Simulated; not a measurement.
## Run report: SbSi$_{6}$O$_{16}$ (charge +1), nudged elastic band (part 1 of 3)

System: SbSi$_{6}$O$_{16}$ (defect cell, 23 atoms in the cell, total charge +1).
Method: DFT LDA, scalar-relativistic, plane waves, PAW, PAW set soft_1, no spin polarisation.

The structure derives from an entry of the Crystallography Open Database. It belongs to a series of runs on one base structure; here: band between the two ends. Figures and captions count atoms from 1; the log counts them from 0 in places.

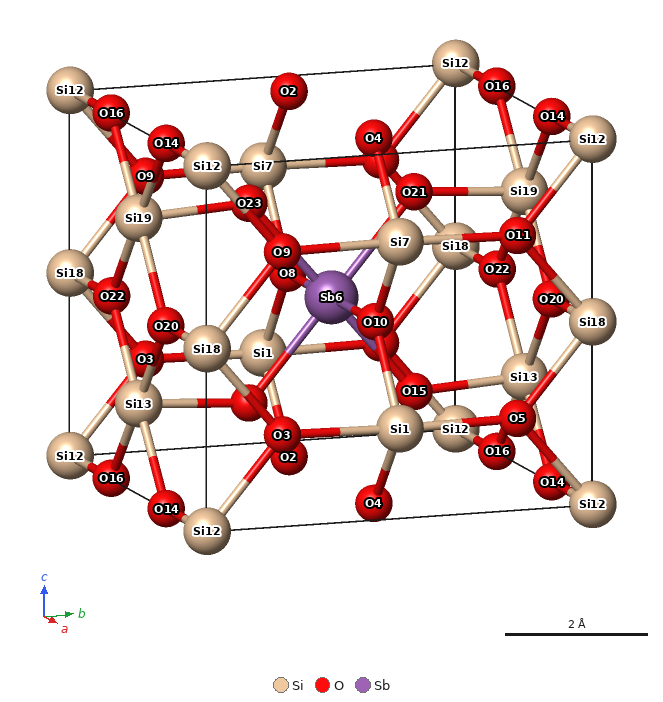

The structure as given in the input (ball-and-stick view of the cell of the calculation, seen slightly off an axis; atoms are numbered from 1 in the order of the input). An atom can appear more than once, as a periodic image.

The input:
```yaml
crystal:
  lattice:
    - [-4.1043, -4.1043, 0.0]
    - [4.1043, -4.1043, 0.0]
    - [0.0, 0.0, 5.2834]
  atoms:
    - { symbol: Si, position: [-0.00014741, 0.50210901, 0.24588632] }
    - { symbol: O, position: [0.19014359, 0.50213573, 0.0017745] }
    - { symbol: O, position: [-0.00012007, 0.19734604, 0.25129656] }
    - { symbol: O, position: [0.80958194, 0.50209954, 0.00177165] }
    - { symbol: O, position: [-0.00017822, 0.80688241, 0.25129869] }
    - { symbol: Sb, position: [0.49985978, 0.50212696, 0.50176862] }
    - { symbol: Si, position: [-0.00013977, 0.50210942, 0.7576583] }
    - { symbol: O, position: [0.17961007, 0.50215925, 0.50177184] }
    - { symbol: O, position: [-0.00012587, 0.19734742, 0.75224816] }
    - { symbol: O, position: [0.82010502, 0.50205289, 0.50177345] }
    - { symbol: O, position: [-0.00018277, 0.8068836, 0.75224483] }
    - { symbol: Si, position: [-0.00015568, 0.00211608, 0.00177174] }
    - { symbol: Si, position: [0.49982391, 0.00213306, 0.24781785] }
    - { symbol: O, position: [0.70048912, 0.00216328, 0.00177538] }
    - { symbol: O, position: [0.49990978, 0.71618965, 0.2283775] }
    - { symbol: O, position: [0.29918787, 0.00208563, 0.00176667] }
    - { symbol: O, position: [0.49979633, 0.28807595, 0.22836572] }
    - { symbol: Si, position: [-0.00015785, 0.00211772, 0.50177304] }
    - { symbol: Si, position: [0.49983716, 0.00211752, 0.7557271] }
    - { symbol: O, position: [0.69721546, 0.00215548, 0.50176794] }
    - { symbol: O, position: [0.49991652, 0.71617443, 0.77516937] }
    - { symbol: O, position: [0.30246819, 0.00208981, 0.50177696] }
    - { symbol: O, position: [0.49980621, 0.28806373, 0.77517081] }
total_charge: 1
basis:
  ecutwfc: 420.0
kpoints:
  mp_grid: { grid: [2, 2, 2] }
hamiltonian:
  xc: lda
  pseudopotentials: { kind: paw, paw: { folder: soft_1 } }
scf:
  occupations: { method: fermi_dirac, width: 0.02 }
  lower_state_search: "off"
neb:
  images: 5
  f_tol: 0.03
  initial_path: idpp
  max_iterations: 67
  final_atoms:
    - { symbol: Si, position: [0.0, 0.5, 0.25582445] }
    - { symbol: O, position: [0.17974176, 0.5, 0.0] }
    - { symbol: O, position: [0.0, 0.19525255, 0.25046608] }
    - { symbol: O, position: [0.82025824, 0.5, 0.0] }
    - { symbol: O, position: [0.0, 0.80474745, 0.25046608] }
    - { symbol: Sb, position: [0.5, 0.5, 0.0] }
    - { symbol: Si, position: [0.0, 0.5, 0.74417555] }
    - { symbol: O, position: [0.19024438, 0.5, 0.5] }
    - { symbol: O, position: [0.0, 0.19525255, 0.74953392] }
    - { symbol: O, position: [0.80975562, 0.5, 0.5] }
    - { symbol: O, position: [0.0, 0.80474745, 0.74953392] }
    - { symbol: Si, position: [0.0, 0.0, 0.0] }
    - { symbol: Si, position: [0.5, 0.0, 0.25392087] }
    - { symbol: O, position: [0.69736823, 0.0, 0.0] }
    - { symbol: O, position: [0.5, 0.7140019, 0.27345395] }
    - { symbol: O, position: [0.30263177, 0.0, 0.0] }
    - { symbol: O, position: [0.5, 0.2859981, 0.27345395] }
    - { symbol: Si, position: [0.0, 0.0, 0.5] }
    - { symbol: Si, position: [0.5, 0.0, 0.74607913] }
    - { symbol: O, position: [0.70065439, 0.0, 0.5] }
    - { symbol: O, position: [0.5, 0.7140019, 0.72654605] }
    - { symbol: O, position: [0.29934561, 0.0, 0.5] }
    - { symbol: O, position: [0.5, 0.2859981, 0.72654605] }
  order_check: true
```

Run as:
```bash
dft run input.yaml --threads 1 --pin off --max-ram 3072MiB --backend cpu --events-out ev --progress --plain --runs-dir out
```

Output:
```
Warning: neb: disabling space-group detection — the band's intermediate images generally break the endpoint symmetry, so no spatial operation reduces the k-mesh or symmetrises the density, except that a semilocal band can use its path's symmetry ahead of convergence; time reversal is kept, so that k and −k are solved as one point where they differ and the mesh holds both, and exact exchange and, on two spinor components, a DFT+U term hold to it where the run has them: on two components no moment then forms, and a state that bears one, which a typed moment (crystal.atoms[].spin; refused beside efield: under a hybrid functional) reaches, can lie lower, under hf by electronvolts; crystal.symmetry.detect: false (a key that needs symmetry detection or time reversal refuses this as the deck is read) with time_reversal: false beside it drops time reversal too
Warning: [file] the record states the generating functional pbe (its physics header spells it `PBE`), which answers neither for hamiltonian.xc's functional nor for the lda family's — results may be inconsistent (PPs are generated against a specific XC)
Warning: [file] the record states the generating functional pbe (its physics header spells it `PBE`), which answers neither for hamiltonian.xc's functional nor for the lda family's — results may be inconsistent (PPs are generated against a specific XC)
Warning: [file] the record states the generating functional pbe (its physics header spells it `PBE`), which answers neither for hamiltonian.xc's functional nor for the lda family's — results may be inconsistent (PPs are generated against a specific XC)
Warning: between the path's two end points as given, atom 5 moves 2.651 Å, but a periodic copy of its final position lies 2.632 Å from its initial position (atoms with a nearer copy: 1). The path is placed between the positions as given. If the final geometry was wrapped back into the cell, it goes the long way round and its barrier is wrong: give each position of final_atoms that was wrapped, be it another atom's, in the copy that is meant, in a crystal or on a slab the one nearest to the atom's initial position, of atoms alone in their cell the one beside the others as in crystal.atoms, all in one place with crystal.atoms. If the atom really moves that far, or all atoms stand shifted by as much, ignore this warning
Engine: dft, x86_64-unknown-linux-gnu
Pseudopotentials: kind: paw
Pseudopotential: Si, paw, valence charge 4, recommended cutoff 420 eV (normal), [file]
Pseudopotential: O, paw, valence charge 6, recommended cutoff 420 eV (normal), [file]
Pseudopotential: Sb, paw, valence charge 15, recommended cutoff 420 eV (normal), [file]
Functional definition: SPW92
  exchange = slater_x
  correlation = pw_c
NEB image 0
Crystal: 23 atoms, lattice volume = 178.001 Å³
Basis set: ecut = 420 eV, 3477 PW (Γ)
Bands: 90, of which v1, the nominal top of the filled ones, is band 67 counted from 1 (66 counted from 0)
Symmetry: 1 space group operations
k-points: 8
Non-local potential: Si, projectors of the file, l = 0: 2, l = 1: 2, l = 2: 1
Non-local potential: O, projectors of the file, l = 0: 2, l = 1: 2, l = 2: 1
Non-local potential: Sb, projectors of the file, l = 0: 2, l = 1: 2, l = 2: 2, l = 3: 1
PAW form: soft (Blöchl's): semilocal exchange-correlation on the pseudo side does not see the compensation charge
PAW frozen core: Si, regenerated for the run's functional, and the local potential with it (the file was generated under x = pbe(κ = 0.804, μ = 0.2195149727645171), c = pbe(β = 0.06672455060314922))
PAW frozen core: O, regenerated for the run's functional, and the local potential with it (the file was generated under x = pbe(κ = 0.804, μ = 0.2195149727645171), c = pbe(β = 0.06672455060314922))
PAW frozen core: Sb, regenerated for the run's functional, and the local potential with it (the file was generated under x = pbe(κ = 0.804, μ = 0.2195149727645171), c = pbe(β = 0.06672455060314922))
PAW one-centre angular grid: Si, 110 points (default); XC on 64 Gauss nodes
PAW one-centre angular grid: O, 110 points (default); XC on 64 Gauss nodes
PAW one-centre angular grid: Sb, 590 points (default); XC on 64 Gauss nodes
Initial density: superposition of atomic densities (chi_scale 0.1, normalization cell, long waves kept (reshape's long-wave potential 0.15 eV rms))
Initial wavefunctions: pseudopotential atomic-orbital guess
Functional: x = slater, c = lda
SCF iter   1: F=—  HF=-18899.385783 eV  |F-HF|=—  |Δ(HF+E_count)|=         —  Δρ=1.52e-1  dr2=3.49e1  ethr=3.10e-3  ⟨swp⟩=7.0  Hψ=3334  notcnv=0  defer=37
preconditioner: auto → Kerker (q_TF=auto, 2.602 Å⁻¹)  [metal: Δε(μ)=0.017 eV  Ē_g=20.403 eV  σ=0.020 eV  W_gap=0.20  n_scr=48 (ndim 8)  ℏωp=32.2 eV  f_vac=0.000  D(μ)=19.87/eV (n_scr^D=270)]
SCF iter   2: F=—  HF=-18892.487352 eV  |F-HF|=—  |Δ(HF+E_count)|=    6.90e0  Δρ=6.31e-2  dr2=6.40e0  ethr=3.10e-3  ⟨swp⟩=3.0  Hψ=1476  notcnv=0  defer=119
preconditioner: auto → Resta (q_TF=auto, 2.602 Å⁻¹)  ε∞=3.6  [insulator: Δε(μ)=0.045 eV  Ē_g=20.044 eV  σ=0.020 eV  W_gap=0.51  n_scr=48 (ndim 8)  ℏωp=32.2 eV  f_vac=0.000  D(μ)=13.50/eV (n_scr^D=154)  ε∞_Penn≈3.6]
SCF iter   3: F=—  HF=-18890.756391 eV  |F-HF|=—  |Δ(HF+E_count)|=    1.73e0  Δρ=1.85e-2  dr2=6.41e-1  ethr=3.10e-3  ⟨swp⟩=3.0  Hψ=1219  notcnv=0  defer=119
SCF iter   4: F=—  HF=-18890.637316 eV  |F-HF|=—  |Δ(HF+E_count)|=   1.19e-1  Δρ=4.03e-3  dr2=1.96e-2  ethr=4.78e-4  ⟨swp⟩=3.1  Hψ=977  notcnv=0  defer=123
SCF iter   5: F=—  HF=-18890.631454 eV  |F-HF|=—  |Δ(HF+E_count)|=   5.86e-3  Δρ=1.26e-3  dr2=4.31e-3  ethr=1.47e-5  ⟨swp⟩=3.0  Hψ=1090  notcnv=0  defer=123
SCF iter   6: F=—  HF=-18890.630906 eV  |F-HF|=—  |Δ(HF+E_count)|=   5.48e-4  Δρ=2.65e-4  dr2=1.46e-4  ethr=3.21e-6  ⟨swp⟩=1.0  Hψ=597  notcnv=0  defer=123
SCF iter   7: F=—  HF=-18890.630884 eV  |F-HF|=—  |Δ(HF+E_count)|=   2.22e-5  Δρ=8.89e-5  dr2=1.98e-5  ethr=1.09e-7  ⟨swp⟩=2.0  Hψ=936  notcnv=0  defer=123
SCF iter   8: F=—  HF=-18890.630885 eV  |F-HF|=—  |Δ(HF+E_count)|=   1.22e-6  Δρ=2.12e-5  dr2=5.52e-7  ethr=1.48e-8  ⟨swp⟩=1.5  Hψ=708  notcnv=0  defer=123
SCF iter   9: F=-18890.630885 eV  HF=-18890.630885 eV  |F-HF|=4.32e-8  |Δ(HF+E_count)|=   1.38e-7  Δρ=4.86e-6  dr2=4.92e-8  ethr=7.46e-11  ⟨swp⟩=5.0  Hψ=2602  notcnv=0
SCF 1 converged in 9 iterations: F = -18890.630885 eV  dr2 = 4.92e-8
  greatest PAW one-centre occupation: 1.000 electrons in one spin orbital (limit 2), on the Sb atom at site 5 (counted from 0), in its partial waves of l = 2
NSCF: frozen V_eff on 8 k-points
NEB image 6
SCF iter   1: F=—  HF=-18899.388113 eV  |F-HF|=—  |Δ(HF+E_count)|=         —  Δρ=1.52e-1  dr2=3.50e1  ethr=3.10e-3  ⟨swp⟩=6.9  Hψ=3319  notcnv=0  defer=49
preconditioner: auto → Kerker (q_TF=auto, 2.602 Å⁻¹)  [metal: Δε(μ)=0.017 eV  Ē_g=20.403 eV  σ=0.020 eV  W_gap=0.21  n_scr=48 (ndim 8)  ℏωp=32.2 eV  f_vac=0.000  D(μ)=19.87/eV (n_scr^D=270)]
SCF iter   2: F=—  HF=-18892.488853 eV  |F-HF|=—  |Δ(HF+E_count)|=    6.90e0  Δρ=6.31e-2  dr2=6.42e0  ethr=3.10e-3  ⟨swp⟩=3.1  Hψ=1483  notcnv=0  defer=119
SCF iter   3: F=—  HF=-18890.814296 eV  |F-HF|=—  |Δ(HF+E_count)|=    1.67e0  Δρ=2.00e-2  dr2=8.27e-1  ethr=3.10e-3  ⟨swp⟩=3.0  Hψ=1117  notcnv=0  defer=119
SCF iter   4: F=—  HF=-18890.654344 eV  |F-HF|=—  |Δ(HF+E_count)|=   1.60e-1  Δρ=4.67e-3  dr2=7.17e-2  ethr=6.17e-4  ⟨swp⟩=3.0  Hψ=908  notcnv=0  defer=119
SCF iter   5: F=—  HF=-18890.635864 eV  |F-HF|=—  |Δ(HF+E_count)|=   1.85e-2  Δρ=1.97e-3  dr2=2.21e-2  ethr=5.35e-5  ⟨swp⟩=3.0  Hψ=973  notcnv=0  defer=119
SCF iter   6: F=—  HF=-18890.631226 eV  |F-HF|=—  |Δ(HF+E_count)|=   4.64e-3  Δρ=6.38e-4  dr2=1.17e-3  ethr=1.65e-5  ⟨swp⟩=3.4  Hψ=1008  notcnv=0  defer=119
SCF iter   7: F=—  HF=-18890.630962 eV  |F-HF|=—  |Δ(HF+E_count)|=   2.64e-4  Δρ=2.46e-4  dr2=1.86e-4  ethr=8.73e-7  ⟨swp⟩=2.2  Hψ=1008  notcnv=0  defer=119
SCF iter   8: F=—  HF=-18890.630919 eV  |F-HF|=—  |Δ(HF+E_count)|=   4.31e-5  Δρ=1.11e-4  dr2=4.12e-5  ethr=1.39e-7  ⟨swp⟩=2.0  Hψ=837  notcnv=0  defer=119
SCF iter   9: F=—  HF=-18890.630902 eV  |F-HF|=—  |Δ(HF+E_count)|=   1.67e-5  Δρ=3.31e-5  dr2=4.67e-6  ethr=3.08e-8  ⟨swp⟩=1.0  Hψ=720  notcnv=0  defer=119
SCF iter  10: F=—  HF=-18890.630901 eV  |F-HF|=—  |Δ(HF+E_count)|=   7.61e-7  Δρ=1.01e-5  dr2=5.56e-7  ethr=3.49e-9  ⟨swp⟩=2.1  Hψ=873  notcnv=0  defer=119
SCF iter  11: F=-18890.630901 eV  HF=-18890.630901 eV  |F-HF|=5.18e-8  |Δ(HF+E_count)|=   8.90e-8  Δρ=3.52e-6  dr2=5.79e-8  ethr=7.46e-11  ⟨swp⟩=4.9  Hψ=2382  notcnv=0
[...]
NSCF: frozen V_eff on 8 k-points
NEB end point (image 0): max|allowed force component| = 1.766e-2 eV/Å (the criterion of neb.relax_end_points is 1.000e-2)
NEB end point (image 6): max|allowed force component| = 3.317e-3 eV/Å (the criterion of neb.relax_end_points is 1.000e-2)
NEB image 1
preconditioner: auto → Kerker (q_TF=auto, 2.602 Å⁻¹)  [metal: Δε(μ)=0.015 eV  Ē_g=20.519 eV  σ=0.020 eV  W_gap=0.18  n_scr=48 (ndim 8)  ℏωp=32.2 eV  f_vac=0.000  D(μ)=16.74/eV (n_scr^D=210)]
  greatest PAW one-centre occupation: 0.999 electrons in one spin orbital (limit 2), on the Sb atom at site 5 (counted from 0), in its partial waves of l = 2
NEB image 2
Initial density: superposition of atomic densities (chi_scale 0.1, normalization cell, long waves kept (reshape's long-wave potential 0.16 eV rms))
preconditioner: auto → Resta (q_TF=auto, 2.602 Å⁻¹)  ε∞=3.7  [insulator: Δε(μ)=0.058 eV  Ē_g=18.918 eV  σ=0.020 eV  W_gap=0.62  n_scr=48 (ndim 8)  ℏωp=31.0 eV  f_vac=0.000  D(μ)=10.58/eV (n_scr^D=96)  ε∞_Penn≈3.7]
NEB image 3
preconditioner: auto → Kerker (q_TF=auto, 2.602 Å⁻¹)  [metal: Δε(μ)=0.030 eV  Ē_g=19.024 eV  σ=0.020 eV  W_gap=0.36  n_scr=48 (ndim 8)  ℏωp=31.0 eV  f_vac=0.000  D(μ)=13.70/eV (n_scr^D=162)]
NEB image 4
preconditioner: auto → Resta (q_TF=auto, 2.602 Å⁻¹)  ε∞=3.7  [insulator: Δε(μ)=0.058 eV  Ē_g=18.919 eV  σ=0.020 eV  W_gap=0.62  n_scr=48 (ndim 8)  ℏωp=31.0 eV  f_vac=0.000  D(μ)=10.58/eV (n_scr^D=96)  ε∞_Penn≈3.7]
NEB image 5
preconditioner: auto → Kerker (q_TF=auto, 2.602 Å⁻¹)  [metal: Δε(μ)=0.013 eV  Ē_g=20.520 eV  σ=0.020 eV  W_gap=0.17  n_scr=48 (ndim 8)  ℏωp=32.2 eV  f_vac=0.000  D(μ)=16.77/eV (n_scr^D=210)]
NEB iter   1: max|band force component| = 1.480e1 eV/Å  barrier→ = 13.1004 eV  barrier← = 13.1004 eV  Δτ_max = 0.0916 Å  (82 SCF iters)
NEB image 1
Initial density: handed on by an earlier stage of this run
Initial wavefunctions: those handed on with the density
preconditioner: auto → Kerker (q_TF=auto, 2.602 Å⁻¹)  [metal: Δε(μ)=0.016 eV  Ē_g=19.606 eV  σ=0.020 eV  W_gap=0.19  n_scr=48 (ndim 8)  ℏωp=32.2 eV  f_vac=0.000  D(μ)=15.40/eV (n_scr^D=186)]
NEB image 2
preconditioner: auto → Kerker (q_TF=auto, 2.602 Å⁻¹)  [metal: Δε(μ)=0.028 eV  Ē_g=19.622 eV  σ=0.020 eV  W_gap=0.31  n_scr=48 (ndim 8)  ℏωp=32.2 eV  f_vac=0.000  D(μ)=17.62/eV (n_scr^D=234)]
NEB image 3
preconditioner: auto → Kerker (q_TF=auto, 2.602 Å⁻¹)  [metal: Δε(μ)=0.041 eV  Ē_g=19.693 eV  σ=0.020 eV  W_gap=0.43  n_scr=48 (ndim 8)  ℏωp=32.2 eV  f_vac=0.000  D(μ)=19.47/eV (n_scr^D=254)]
NEB image 4
preconditioner: auto → Kerker (q_TF=auto, 2.602 Å⁻¹)  [metal: Δε(μ)=0.028 eV  Ē_g=19.621 eV  σ=0.020 eV  W_gap=0.31  n_scr=48 (ndim 8)  ℏωp=32.2 eV  f_vac=0.000  D(μ)=17.60/eV (n_scr^D=234)]
```

The LDA path search behind this (23 atoms in its input) took 16 min of wall time on one thread of Intel Xeon 6975P-C (Granite Rapids), with a peak memory of 0.78 GiB. The host was shared with other jobs. The program was a development build.
